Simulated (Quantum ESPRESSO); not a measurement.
# Neighbours in YCo₂Ge₂, shell by shell

YCo₂Ge₂ (space group I4/mmm, No. 139), with a = 3.859 Å and c = 9.944 Å. The picture shows the structure after relaxing cell and atoms with PBEsol with D3(BJ) dispersion in Quantum ESPRESSO.

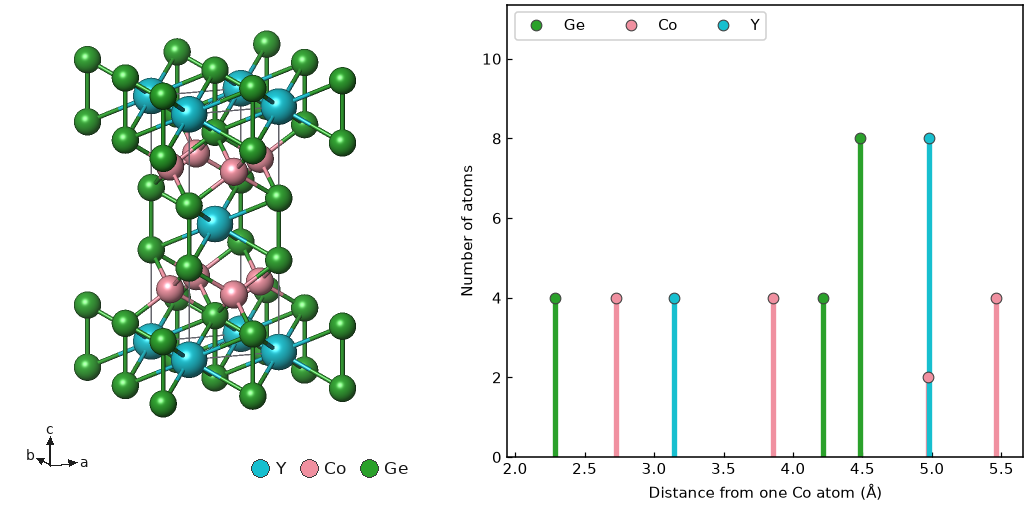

Counting outward from one Co, the atoms come in shells: 4 Ge at 2.29 Å, 4 Co at 2.73 Å, 4 Y at 3.15 Å and 4 Co at 3.86 Å. These are the distances at which a pair distribution function of the crystal peaks. The nearest other Co atoms lie 2.73 Å away, 1.19 times as far as the first shell.

| distance (Å) | element | atoms |
| --- | --- | --- |
| 2.287 | Ge | 4 |
| 2.729 | Co | 4 |
| 3.147 | Y | 4 |
| 3.859 | Co | 4 |
| 4.213 | Ge | 4 |
| 4.486 | Ge | 8 |
| 4.972 | Co | 2 |
| 4.980 | Y | 8 |
| 5.458 | Co | 4 |

Run time: 25 min on 4 MPI ranks of Arm Neoverse V1, shared host (Quantum ESPRESSO's pw.x, cell relaxation, PBEsol+D3(BJ), spin-polarised, YCo2Ge2, 5 atoms, k-mesh 8×8×8, cutoff 612.3 eV).

[This study's Quantum ESPRESSO runs used version 7.5.]
